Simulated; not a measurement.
**Run report: GaSiNH₄F₂, molecular dynamics (part 1 of 2)**

GaSiNH₄F₂, computed with RKS PBE-d3bjatm/def2-SVP.

The geometry comes from this level: PBE0-D4/def2-TZVP. Figures and captions count atoms from 1; the log counts them from 0 in places.

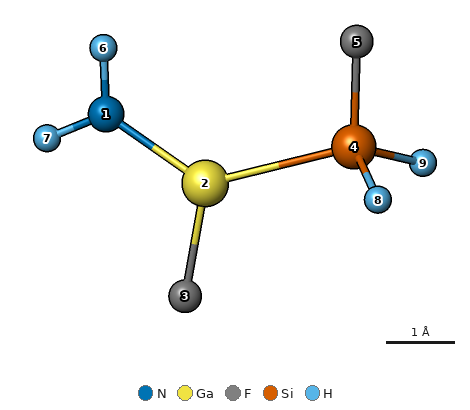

*The structure as given in the input (ball-and-stick view, seen at a tilt; atoms are numbered from 1 in the order of the input). Sticks mark near contacts.*

### Input file
```yaml
crystal:
  periodic: [false, false, false]
  atoms:
    - {symbol: N, position_ang: [1.489759, 0.659876, -1.328192]}
    - {symbol: Ga, position_ang: [0.622111, -0.451500, -0.205792]}
    - {symbol: F, position_ang: [1.459109, -1.997086, -0.032451]}
    - {symbol: Si, position_ang: [-1.407407, -0.155447, 1.035004]}
    - {symbol: F, position_ang: [-1.994768, 1.309095, 0.726592]}
    - {symbol: H, position_ang: [1.179151, 1.586762, -1.561437]}
    - {symbol: H, position_ang: [2.347908, 0.408566, -1.789602]}
    - {symbol: H, position_ang: [-2.435283, -1.152112, 0.641204]}
    - {symbol: H, position_ang: [-1.171882, -0.254455, 2.497776]}
basis:
  gaussian: {orbitals: def2-SVP}
hamiltonian: {xc: {name: PBE}, dispersion: d3bjatm}
md: {timestep: 1 fs, n_steps: 50, ensemble: nvt_langevin, temperature: 700, initial_velocities: maxwell_boltzmann, friction: 0.01, seed: 545}
```

Launched with:
```bash
dft run in.yaml --threads 4 --pin off --events-out ev --progress --plain --max-ram 10444MiB
```

### Log
```
Functional definition: PBE
  name "PBE"
  cite "Perdew, Burke & Ernzerhof, Phys. Rev. Lett. 77, 3865 (1996) doi:10.1103/PhysRevLett.77.3865"
  parent pbe
  parameter kappa = 0.804
  parameter beta = 0.06672455060314922
  exchange = pbe_x(kappa = kappa, mu = beta*pi^2/3)
  correlation = pbe_c(beta = beta)
1251 factors; their error is unknown
mean field evaluation 1: about -67201.4713 eV, gradient 8.4e1 eV
mean field evaluation 2: about -67127.3228 eV, gradient 1.8e2 eV
mean field evaluation 4: about -67213.2456 eV, gradient 2.0e1 eV
mean field evaluation 8: about -67214.0997 eV, gradient 2.3e-1 eV
mean field evaluation 16: about -67214.0165 eV, gradient 1.2e-3 eV
mean field -67214.01649182 eV, -2470.0695467778 hartree, gradient 4.7e-5 eV, S^2 0.000000; 0 other end points of the search recorded, 0 dependent functions left out
the calculation of the forces begins
reference -67214.01653305 eV, -2470.0695482927 hartree; 37, 37 occupied and 75, 75 virtual orbitals, 1251 factors
md step     0: t =     0.00 fs  T =   622.2 K  F+E_penalty+E_count = -67214.17024673 eV  E_kin = 0.723856 eV  (28 SCF iters)
these checks for a lower state are left out or cut short: starts, cluster_reference, orbital_swaps, neighbouring_geometries, increment
1251 factors; their error is unknown
mean field -67213.91540640 eV, -2470.0658319572 hartree, gradient 1.5e-5 eV, S^2 0.000000; 0 other end points of the search recorded, 0 dependent functions left out
the calculation of the forces begins
reference -67213.91544749 eV, -2470.0658334672 hartree; 37, 37 occupied and 75, 75 virtual orbitals, 1251 factors
md step     1: t =     1.00 fs  T =   651.0 K  F+E_penalty+E_count = -67214.06912976 eV  E_kin = 0.757339 eV  (29 SCF iters, 3 dispersion substeps)
[... from here on the SCF iterations and repeated set-up lines of each step are left out, up to the last step ...]
md step     2: t =     2.00 fs  T =   537.7 K  F+E_penalty+E_count = -67213.99072339 eV  E_kin = 0.625580 eV  (29 SCF iters, 3 dispersion substeps)
md step     3: t =     3.00 fs  T =   592.6 K  F+E_penalty+E_count = -67214.05880829 eV  E_kin = 0.689388 eV  (29 SCF iters, 3 dispersion substeps)
md step     4: t =     4.00 fs  T =   547.1 K  F+E_penalty+E_count = -67214.08081693 eV  E_kin = 0.636516 eV  (29 SCF iters, 3 dispersion substeps)
md step     5: t =     5.00 fs  T =   531.4 K  F+E_penalty+E_count = -67214.00009473 eV  E_kin = 0.618218 eV  (29 SCF iters, 3 dispersion substeps)
md step     6: t =     6.00 fs  T =   496.4 K  F+E_penalty+E_count = -67213.91219055 eV  E_kin = 0.577462 eV  (30 SCF iters, 3 dispersion substeps)
md step     7: t =     7.00 fs  T =   494.0 K  F+E_penalty+E_count = -67213.91258984 eV  E_kin = 0.574637 eV  (30 SCF iters, 3 dispersion substeps)
md step     8: t =     8.00 fs  T =   609.3 K  F+E_penalty+E_count = -67214.00763678 eV  E_kin = 0.708785 eV  (29 SCF iters, 3 dispersion substeps)
md step     9: t =     9.00 fs  T =   636.6 K  F+E_penalty+E_count = -67214.08124655 eV  E_kin = 0.740636 eV  (29 SCF iters, 3 dispersion substeps)
md step    10: t =    10.00 fs  T =   588.4 K  F+E_penalty+E_count = -67214.01651075 eV  E_kin = 0.684552 eV  (29 SCF iters, 3 dispersion substeps)
md step    11: t =    11.00 fs  T =   520.0 K  F+E_penalty+E_count = -67213.89647062 eV  E_kin = 0.604983 eV  (29 SCF iters, 3 dispersion substeps)
md step    12: t =    12.00 fs  T =   529.7 K  F+E_penalty+E_count = -67213.93609997 eV  E_kin = 0.616210 eV  (29 SCF iters, 3 dispersion substeps)
md step    13: t =    13.00 fs  T =   680.5 K  F+E_penalty+E_count = -67214.06377755 eV  E_kin = 0.791606 eV  (29 SCF iters, 3 dispersion substeps)
md step    14: t =    14.00 fs  T =   716.5 K  F+E_penalty+E_count = -67214.05192541 eV  E_kin = 0.833554 eV  (29 SCF iters, 3 dispersion substeps)
md step    15: t =    15.00 fs  T =   601.8 K  F+E_penalty+E_count = -67213.91138166 eV  E_kin = 0.700120 eV  (30 SCF iters, 3 dispersion substeps)
md step    16: t =    16.00 fs  T =   503.3 K  F+E_penalty+E_count = -67213.80780167 eV  E_kin = 0.585527 eV  (32 SCF iters, 3 dispersion substeps)
md step    17: t =    17.00 fs  T =   489.0 K  F+E_penalty+E_count = -67213.82303188 eV  E_kin = 0.568899 eV  (32 SCF iters, 3 dispersion substeps)
md step    18: t =    18.00 fs  T =   556.6 K  F+E_penalty+E_count = -67213.92324272 eV  E_kin = 0.647508 eV  (30 SCF iters, 3 dispersion substeps)
md step    19: t =    19.00 fs  T =   560.1 K  F+E_penalty+E_count = -67213.96621593 eV  E_kin = 0.651638 eV  (30 SCF iters, 3 dispersion substeps)
md step    20: t =    20.00 fs  T =   481.0 K  F+E_penalty+E_count = -67213.83793217 eV  E_kin = 0.559521 eV  (30 SCF iters, 3 dispersion substeps)
md step    21: t =    21.00 fs  T =   432.4 K  F+E_penalty+E_count = -67213.69124291 eV  E_kin = 0.503046 eV  (30 SCF iters, 3 dispersion substeps)
md step    22: t =    22.00 fs  T =   482.1 K  F+E_penalty+E_count = -67213.77060973 eV  E_kin = 0.560796 eV  (30 SCF iters, 3 dispersion substeps)
md step    23: t =    23.00 fs  T =   568.9 K  F+E_penalty+E_count = -67213.88205238 eV  E_kin = 0.661798 eV  (30 SCF iters, 3 dispersion substeps)
md step    24: t =    24.00 fs  T =   604.1 K  F+E_penalty+E_count = -67213.82958694 eV  E_kin = 0.702804 eV  (30 SCF iters, 3 dispersion substeps)
md step    25: t =    25.00 fs  T =   488.8 K  F+E_penalty+E_count = -67213.71075448 eV  E_kin = 0.568586 eV  (31 SCF iters, 3 dispersion substeps)
md step    26: t =    26.00 fs  T =   470.2 K  F+E_penalty+E_count = -67213.67961601 eV  E_kin = 0.547000 eV  (31 SCF iters, 3 dispersion substeps)
md step    27: t =    27.00 fs  T =   556.9 K  F+E_penalty+E_count = -67213.78969068 eV  E_kin = 0.647830 eV  (31 SCF iters, 3 dispersion substeps)
md step    28: t =    28.00 fs  T =   686.3 K  F+E_penalty+E_count = -67213.97180115 eV  E_kin = 0.798357 eV  (31 SCF iters, 3 dispersion substeps)
md step    29: t =    29.00 fs  T =   749.7 K  F+E_penalty+E_count = -67214.03219545 eV  E_kin = 0.872165 eV  (30 SCF iters, 3 dispersion substeps)
md step    30: t =    30.00 fs  T =   731.8 K  F+E_penalty+E_count = -67213.90972612 eV  E_kin = 0.851356 eV  (29 SCF iters, 3 dispersion substeps)
md step    31: t =    31.00 fs  T =   686.5 K  F+E_penalty+E_count = -67213.85311044 eV  E_kin = 0.798651 eV  (29 SCF iters, 3 dispersion substeps)
md step    32: t =    32.00 fs  T =   758.3 K  F+E_penalty+E_count = -67213.96813150 eV  E_kin = 0.882166 eV  (29 SCF iters, 3 dispersion substeps)
md step    33: t =    33.00 fs  T =   754.9 K  F+E_penalty+E_count = -67214.03574024 eV  E_kin = 0.878206 eV  (29 SCF iters, 3 dispersion substeps)
md step    34: t =    34.00 fs  T =   719.7 K  F+E_penalty+E_count = -67213.97980631 eV  E_kin = 0.837212 eV  (30 SCF iters, 3 dispersion substeps)
md step    35: t =    35.00 fs  T =   692.3 K  F+E_penalty+E_count = -67213.90471754 eV  E_kin = 0.805420 eV  (30 SCF iters, 3 dispersion substeps)
md step    36: t =    36.00 fs  T =   701.4 K  F+E_penalty+E_count = -67213.91311821 eV  E_kin = 0.815911 eV  (29 SCF iters, 3 dispersion substeps)
md step    37: t =    37.00 fs  T =   812.7 K  F+E_penalty+E_count = -67213.98765740 eV  E_kin = 0.945477 eV  (29 SCF iters, 3 dispersion substeps)
md step    38: t =    38.00 fs  T =   810.6 K  F+E_penalty+E_count = -67214.00323179 eV  E_kin = 0.942993 eV  (29 SCF iters, 3 dispersion substeps)
md step    39: t =    39.00 fs  T =   737.8 K  F+E_penalty+E_count = -67213.88327453 eV  E_kin = 0.858334 eV  (30 SCF iters, 3 dispersion substeps)
md step    40: t =    40.00 fs  T =   606.7 K  F+E_penalty+E_count = -67213.77291949 eV  E_kin = 0.705802 eV  (30 SCF iters, 3 dispersion substeps)
md step    41: t =    41.00 fs  T =   693.4 K  F+E_penalty+E_count = -67213.80317307 eV  E_kin = 0.806678 eV  (29 SCF iters, 3 dispersion substeps)
md step    42: t =    42.00 fs  T =   676.7 K  F+E_penalty+E_count = -67213.81839206 eV  E_kin = 0.787232 eV  (29 SCF iters, 3 dispersion substeps)
md step    43: t =    43.00 fs  T =   552.1 K  F+E_penalty+E_count = -67213.75624349 eV  E_kin = 0.642225 eV  (29 SCF iters, 3 dispersion substeps)
md step    44: t =    44.00 fs  T =   485.1 K  F+E_penalty+E_count = -67213.69104489 eV  E_kin = 0.564283 eV  (29 SCF iters, 3 dispersion substeps)
md step    45: t =    45.00 fs  T =   475.3 K  F+E_penalty+E_count = -67213.68090303 eV  E_kin = 0.552901 eV  (29 SCF iters, 3 dispersion substeps)
md step    46: t =    46.00 fs  T =   463.4 K  F+E_penalty+E_count = -67213.72920578 eV  E_kin = 0.539036 eV  (29 SCF iters, 3 dispersion substeps)
md step    47: t =    47.00 fs  T =   466.9 K  F+E_penalty+E_count = -67213.76170356 eV  E_kin = 0.543171 eV  (29 SCF iters, 3 dispersion substeps)
md step    48: t =    48.00 fs  T =   435.6 K  F+E_penalty+E_count = -67213.70136314 eV  E_kin = 0.506787 eV  (29 SCF iters, 3 dispersion substeps)
md step    49: t =    49.00 fs  T =   466.0 K  F+E_penalty+E_count = -67213.64540892 eV  E_kin = 0.542065 eV  (29 SCF iters, 3 dispersion substeps)
these checks for a lower state are left out or cut short: starts, cluster_reference, orbital_swaps, neighbouring_geometries, increment
1251 factors; their error is unknown
mean field -67213.58588633 eV, -2470.0537223179 hartree, gradient 1.6e-5 eV, S^2 0.000000; 0 other end points of the search recorded, 0 dependent functions left out
the calculation of the forces begins
reference -67213.58592816 eV, -2470.0537238552 hartree; 37, 37 occupied and 75, 75 virtual orbitals, 1251 factors
1251 factors; their error is unknown
mean field evaluation 416: about -67120.0343 eV, gradient 1.8e2 eV
mean field -67213.58588633 eV, -2470.0537223179 hartree, gradient 1.6e-5 eV, S^2 0.000000; 1 other end points of the search recorded, 0 dependent functions left out
the calculation of the forces begins
reference -67213.58592816 eV, -2470.0537238552 hartree; 37, 37 occupied and 75, 75 virtual orbitals, 1251 factors
md step    50: t =    50.00 fs  T =   542.6 K  F+E_penalty+E_count = -67213.73986549 eV  E_kin = 0.631267 eV  (30 SCF iters, 3 dispersion substeps)
```

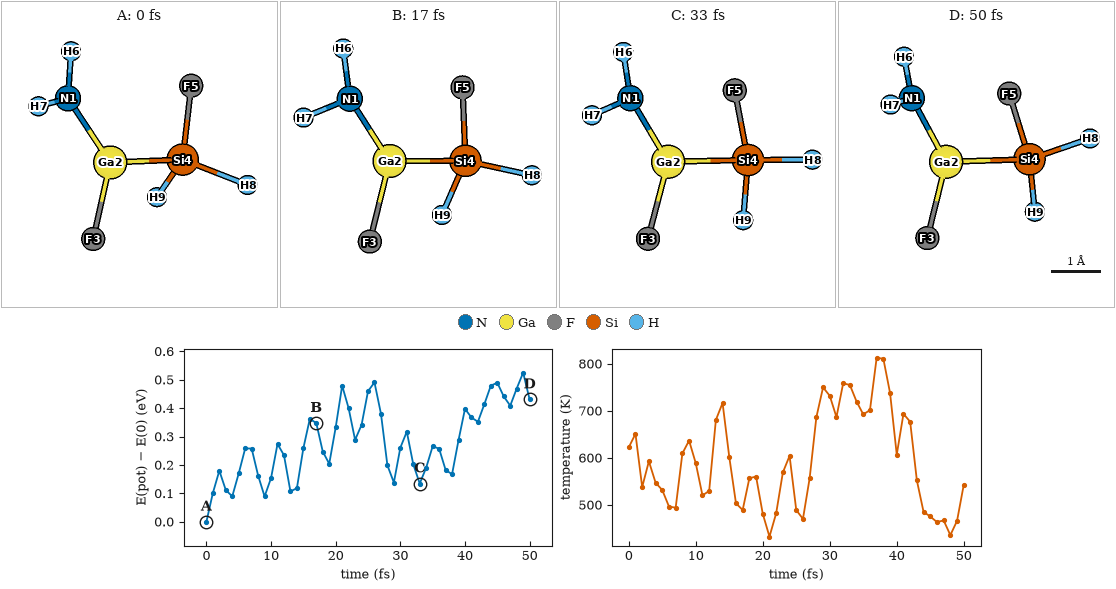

*Frames of the molecular dynamics (ball-and-stick, seen at a tilt) above the curves, on which the letters mark them.*

The trajectory kept here has 51 frames over 50 fs. The temperature starts at 622 K, ranges from 432 to 813 K and averages 624 K over the second half. The potential energy ends 0.430 eV above its first value. After an unweighted best fit of the last frame on the first, the root-mean-square displacement is 0.43 Å.

The run behind this (9 atoms in its input) took 57 s on 4 threads of Arm Neoverse V1. The host was shared, so the time is rough. The program was a development build.
